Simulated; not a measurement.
# Knight shift of Na: the part of the electron spins

Na in the cubic space group Im3̄m. In a metal the field turns over some spins near the Fermi level, and their density at a nucleus adds to the field there. This was computed with PBE, by applying a field of 300 T to the spins on a 21 × 21 × 21 k-mesh and dividing the contact field by it.

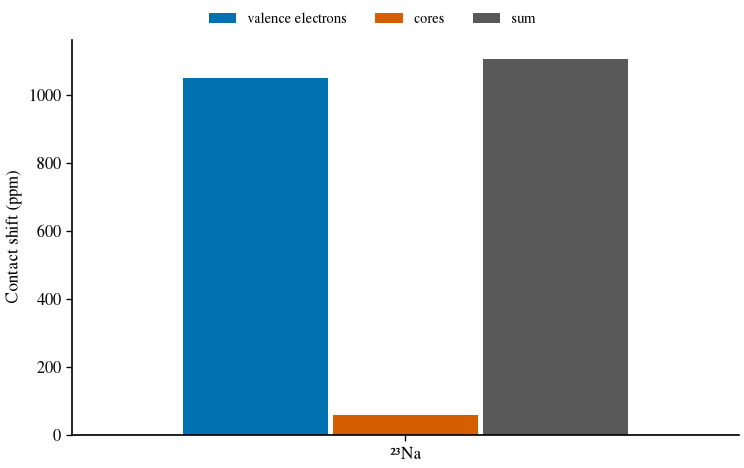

²³Na has a contact shift of 1106 ppm (0.11 %). With only a 15 × 15 × 15 mesh the shift of Na comes to 1297 ppm; such shifts need dense meshes.

Measured cost of this study's runs, whether or not they are used above (PBE, spin-polarised, Na, 1 atom, cutoff 420 eV), all on 2 threads of Arm Neoverse N1, shared host:

| run | k-mesh | wall time |
| --- | --- | --- |
| SCF, fields at the nuclei and DOS | 21×21×21 | 24 s |
| SCF and fields at the nuclei | 15×15×15 | 8.5 s |
